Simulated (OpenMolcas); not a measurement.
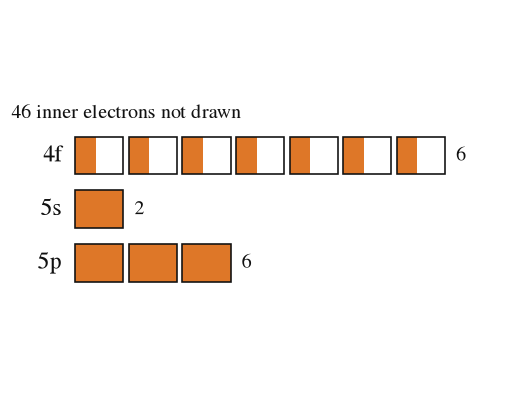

The outer shells of the leading configuration of the lowest level: a box for each of the 2l + 1 orbitals, shaded by the share of the shell that is filled, with the electron count at the right.

Multiconfigurational calculation: Eu³⁺ (part 1 of 2)

- system: Eu³⁺, among 4 point charges of −1 e at 3.23 Å, tetrahedron (Td), whose field is part of the energies.
- method: state-averaged CASSCF, active space 6 electrons in the shell 4f, basis ANO-RCC-VDZP, DKH2 scalar Hamiltonian, spin-orbit coupling by RASSI with atomic mean-field integrals (OpenMolcas)

**Input**
```
&GATEWAY
Coord
1

Eu 0.0 0.0 0.0
Basis=ANO-RCC-VDZP
Group=NoSym
NoMove
AngMom=0.0 0.0 0.0
AMFI
XField
4 Angstrom 0
1.864841 1.864841 1.864841 -1.000000
1.864841 -1.864841 -1.864841 -1.000000
-1.864841 1.864841 -1.864841 -1.000000
-1.864841 -1.864841 1.864841 -1.000000
&SEWARD
&RASSCF
FileOrb=start.orb
Symmetry=1
Spin=7
nActEl=6 0 0
Inactive=27
Ras2=7
CIRoot=7 7 1
SDav=7
CIMx=300
Iter=120 100
PrWF=0.3
OrbListing=Nothing
MaxOrb=0
>>> COPY $Project.JobIph JOB001
&RASSCF
FileOrb=start.orb
Symmetry=1
Spin=5
nActEl=6 0 0
Inactive=27
Ras2=7
CIRoot=140 140 1
SDav=140
CIMx=300
Iter=120 100
PrWF=0.3
OrbListing=Nothing
MaxOrb=0
CIOnly
>>> COPY $Project.JobIph JOB002
&RASSCF
FileOrb=start.orb
Symmetry=1
Spin=3
nActEl=6 0 0
Inactive=27
Ras2=7
CIRoot=162 162 1
SDav=588
CIMx=300
Iter=120 100
PrWF=0.3
OrbListing=Nothing
MaxOrb=0
CIOnly
>>> COPY $Project.JobIph JOB003
&RASSI
NrOfJobIphs=3 7 77 3
1 2 3 4 5 6 7
1 2 3 4 5 6 7 8 9 10 11 12 13 14 15 16 17 18 19 20 21 22 23 24 25 26 27
28 29 30 31 32 33 34 35 36 37 38 39 40 41 42 43 44 45 46 47 48 49 50 51
52 53 54 55 56 57 58 59 60 61 62 63 64 65 66 67 68 69 70 71 72 73 74 75
76 77
1 2 3
IphNames
JOB001
JOB002
JOB003
EJob
SpinOrbit
DIPRint=1.0
SOCoupling=1000.0
Subsets=2
Property=9
'ANGMOM' 1 'ANGMOM' 2 'ANGMOM' 3 'MLTPL  1' 1 'MLTPL  1' 2 'MLTPL  1' 3
'AMFI' 1 'AMFI' 2 'AMFI' 3
SOProperty=3
'ANGMOM' 1 'ANGMOM' 2 'ANGMOM' 3
```

The file start.orb holds starting orbitals from an earlier step. A driver script formed the levels outside the program, from RASSI's spin-orbit matrix and the active-space energies, averaged over the components of each term or state.

Run as:
```bash
OMP_NUM_THREADS=1 MOLCAS_MEM=2252 MOLCAS_PROJECT=a pymolcas a.inp > a.log  # once for each step of the input, in one work folder
```

**Output (extracts)**
```
--- SEWARD ---
Basis set label: EU.ANO-RCC...7S6P4D2F1G.

      Electronic valence basis set:
      ------------------
      Associated Effective Charge  63.000000 au
      Associated Actual Charge     63.000000 au
      Nuclear Model: Point charge

      Shell  nPrim  nBasis  Cartesian Spherical Contaminant
         s      25       7        X
         p      22       6        X
         d      15       4                 X
         f      11       2                 X
         g       4       1                 X
                  Relativistic Douglas-Kroll-Hess integrals:
                    - DKH order of Hamiltonian: 2
                    - DKH order of Properties : 0
                  Atomic mean-field integrals
--- RASSCF ---
Wave function specifications:
      -----------------------------

      Number of closed shell electrons          54
      Number of electrons in active shells       6
      Max number of holes in RAS1 space          0
      Max nr of electrons in RAS3 space          0
      Number of inactive orbitals               27
      Number of active orbitals                  7
      Number of secondary orbitals              34
      Spin quantum number                      3.0
      State symmetry                             1
Orbital specifications:
      -----------------------

      Symmetry species                           1
                                                 a
      Frozen orbitals                            0
      Inactive orbitals                         27
      Active orbitals                            7
      RAS1 orbitals                              0
      RAS2 orbitals                              7
      RAS3 orbitals                              0
      Secondary orbitals                        34
      Deleted orbitals                           0
      Number of basis functions                 68
      Number of CSFs                             7
      Number of root(s) required                 7
      Iter CI   SX   CI       RASSCF       Energy    max ROT     max BLB   max BLB  Level Ln srch  Step   QN
          iter iter root      energy       change     param      element    value   shift minimum  type update
 Nr of preliminary CI iterations:   1
      Total energies have been shifted. Add               -10000.00 au
        1   1    7    0  -835.33266317    0.00E+00  -9.29E-02   27  42 1 -2.94E-01*  0.00   0.00    SX    NO
        2   1    7    0  -835.44015784   -1.07E-01* -6.82E-02   21  50 1 -1.48E-01*  0.36   0.00    SX    NO
        3   1    7    0  -835.47421645   -3.41E-02*  4.27E-02   18  42 1  9.65E-02*  0.10   0.00    SX    NO
        4   1    7    0  -835.48237244   -8.16E-03* -3.15E-02   25  40 1  6.25E-02*  0.26   0.00    SX    NO
        5   1    7    0  -835.48781672   -5.44E-03* -1.18E-02   18  42 1  4.53E-02*  0.14   0.60    LS   YES
        6   1    6    0  -835.49243893   -4.62E-03* -7.27E-04   18  42 1  4.59E-03*  0.19   1.07    QN   YES
        7   1    4    0  -835.49246066   -2.17E-05* -6.65E-05   19  48 1  1.48E-04*  0.19   1.02    QN   YES
        8   1    4    0  -835.49246072   -6.51E-08* -3.83E-05   25  44 1  5.82E-05   0.19   1.26    QN   YES
        9   1    4    0  -835.49246073   -7.77E-09  -2.20E-05   23  52 1 -1.52E-05   0.19   0.98    QN   YES
      Convergence after  9 iterations
       10   1    4    0  -835.49246073   -5.33E-10  -2.20E-05   29  35 1 -3.68E-06   0.19   0.98    QN   YES
      Natural orbitals and occupation numbers for root  1
      sym 1:   1.000000   0.000000   1.000000   1.000000   1.000000   1.000000   1.000000
      Natural orbitals and occupation numbers for root  2
      sym 1:   1.000000   1.000000   1.000000   1.000000   1.000000   0.000000   1.000000
      Natural orbitals and occupation numbers for root  3
      sym 1:   1.000000   1.000000  -0.000000   1.000000   1.000000   1.000000   1.000000
::    RASSCF root number  1 Total energy: -10835.49263355
::    RASSCF root number  2 Total energy: -10835.49245678
::    RASSCF root number  3 Total energy: -10835.49245678
::    RASSCF root number  4 Total energy: -10835.49245678
::    RASSCF root number  5 Total energy: -10835.49240708
::    RASSCF root number  6 Total energy: -10835.49240708
::    RASSCF root number  7 Total energy: -10835.49240708
--- RASSCF ---
Wave function specifications:
      -----------------------------

      Number of closed shell electrons          54
      Number of electrons in active shells       6
      Max number of holes in RAS1 space          0
      Max nr of electrons in RAS3 space          0
      Number of inactive orbitals               27
      Number of active orbitals                  7
      Number of secondary orbitals              34
      Spin quantum number                      2.0
      State symmetry                             1
Orbital specifications:
      -----------------------

      Symmetry species                           1
                                                 a
      Frozen orbitals                            0
      Inactive orbitals                         27
      Active orbitals                            7
      RAS1 orbitals                              0
      RAS2 orbitals                              7
      RAS3 orbitals                              0
      Secondary orbitals                        34
      Deleted orbitals                           0
      Number of basis functions                 68
      Number of CSFs                           140
      Number of root(s) required               140
      Iter CI   SX   CI       RASSCF       Energy    max ROT     max BLB   max BLB  Level Ln srch  Step   QN
          iter iter root      energy       change     param      element    value   shift minimum  type update
 Nr of preliminary CI iterations:   1
        1   1    0    0-10835.26921631    0.00E+00   0.00E+00   31  56 1 -1.73E-02*  0.00   0.00    SX    NO
      Natural orbitals and occupation numbers for root  1
      sym 1:   0.792681   0.817583   0.941842   0.941322   0.853229   0.788422   0.864922
      Natural orbitals and occupation numbers for root  2
      sym 1:   0.939799   0.817583   0.790077   0.938968   0.869797   0.786233   0.857543
      Natural orbitals and occupation numbers for root  3
      sym 1:   0.936256   0.783784   0.785461   0.875930   0.863699   0.819766   0.935105
::    RASSCF root number  1 Total energy: -10835.38190447
::    RASSCF root number  2 Total energy: -10835.38190447
::    RASSCF root number  3 Total energy: -10835.38187934
::    RASSCF root number  4 Total energy: -10835.38187934
::    RASSCF root number  5 Total energy: -10835.38187934
::    RASSCF root number  6 Total energy: -10835.36605883
::    RASSCF root number  7 Total energy: -10835.36605863
::    RASSCF root number  8 Total energy: -10835.36605863
::    RASSCF root number  9 Total energy: -10835.36605863
::    RASSCF root number 10 Total energy: -10835.36605853
::    RASSCF root number 11 Total energy: -10835.36605853
::    RASSCF root number 12 Total energy: -10835.36594665
::    RASSCF root number 13 Total energy: -10835.36594665
::    RASSCF root number 14 Total energy: -10835.36594665
::    RASSCF root number 15 Total energy: -10835.36593451
::    RASSCF root number 16 Total energy: -10835.36593451
::    RASSCF root number 17 Total energy: -10835.36593451
::    RASSCF root number 18 Total energy: -10835.36589964
::    RASSCF root number 19 Total energy: -10835.36589964
::    RASSCF root number 20 Total energy: -10835.36589358
::    RASSCF root number 21 Total energy: -10835.36589358
::    RASSCF root number 22 Total energy: -10835.36589358
::    RASSCF root number 23 Total energy: -10835.36021308
::    RASSCF root number 24 Total energy: -10835.36021308
::    RASSCF root number 25 Total energy: -10835.36021308
::    RASSCF root number 26 Total energy: -10835.36017548
::    RASSCF root number 27 Total energy: -10835.36017548
::    RASSCF root number 28 Total energy: -10835.36015359
::    RASSCF root number 29 Total energy: -10835.36015359
::    RASSCF root number 30 Total energy: -10835.36015359
--- RASSCF ---
Wave function specifications:
      -----------------------------

      Number of closed shell electrons          54
      Number of electrons in active shells       6
      Max number of holes in RAS1 space          0
      Max nr of electrons in RAS3 space          0
      Number of inactive orbitals               27
      Number of active orbitals                  7
      Number of secondary orbitals              34
      Spin quantum number                      1.0
      State symmetry                             1
Orbital specifications:
      -----------------------

      Symmetry species                           1
                                                 a
      Frozen orbitals                            0
      Inactive orbitals                         27
      Active orbitals                            7
      RAS1 orbitals                              0
      RAS2 orbitals                              7
      RAS3 orbitals                              0
      Secondary orbitals                        34
      Deleted orbitals                           0
      Number of basis functions                 68
      Number of CSFs                           588
      Number of root(s) required               162
      Iter CI   SX   CI       RASSCF       Energy    max ROT     max BLB   max BLB  Level Ln srch  Step   QN
          iter iter root      energy       change     param      element    value   shift minimum  type update
 Nr of preliminary CI iterations:   1
        1   1    0    0-10835.26165159    0.00E+00   0.00E+00   31  56 1 -1.85E-02*  0.00   0.00    SX    NO
      Natural orbitals and occupation numbers for root  1
      sym 1:   0.864626   0.850068   0.854698   0.853330   0.856724   0.858827   0.861727
      Natural orbitals and occupation numbers for root  2
      sym 1:   0.864769   0.849496   0.857817   0.854070   0.855331   0.861620   0.856896
      Natural orbitals and occupation numbers for root  3
      sym 1:   0.850349   0.852806   0.864492   0.862344   0.857221   0.857832   0.854956
::    RASSCF root number  1 Total energy: -10835.28850379
::    RASSCF root number  2 Total energy: -10835.28850379
::    RASSCF root number  3 Total energy: -10835.28850379
::    RASSCF root number  4 Total energy: -10835.28305890
::    RASSCF root number  5 Total energy: -10835.28305890
::    RASSCF root number  6 Total energy: -10835.28305890
::    RASSCF root number  7 Total energy: -10835.28305215
::    RASSCF root number  8 Total energy: -10835.28305215
::    RASSCF root number  9 Total energy: -10835.28305064
::    RASSCF root number 10 Total energy: -10835.28305064
::    RASSCF root number 11 Total energy: -10835.28305064
::    RASSCF root number 12 Total energy: -10835.28304937
::    RASSCF root number 13 Total energy: -10835.28304128
::    RASSCF root number 14 Total energy: -10835.28304128
::    RASSCF root number 15 Total energy: -10835.28304128
::    RASSCF root number 16 Total energy: -10835.28301955
::    RASSCF root number 17 Total energy: -10835.28301955
::    RASSCF root number 18 Total energy: -10835.28301955
::    RASSCF root number 19 Total energy: -10835.28301929
::    RASSCF root number 20 Total energy: -10835.28301929
::    RASSCF root number 21 Total energy: -10835.28300029
::    RASSCF root number 22 Total energy: -10835.28300029
::    RASSCF root number 23 Total energy: -10835.28300029
::    RASSCF root number 24 Total energy: -10835.28299844
::    RASSCF root number 25 Total energy: -10835.28299844
::    RASSCF root number 26 Total energy: -10835.28299844
::    RASSCF root number 27 Total energy: -10835.27871937
::    RASSCF root number 28 Total energy: -10835.27871937
::    RASSCF root number 29 Total energy: -10835.27871937
::    RASSCF root number 30 Total energy: -10835.27871250
```

(Continued in part 2.) Outcome of the run: converged.

Time and hardware: the OpenMolcas run behind this took 67 s of wall time on one thread of Arm Neoverse V1. The host was shared with other jobs, which can slow a run.
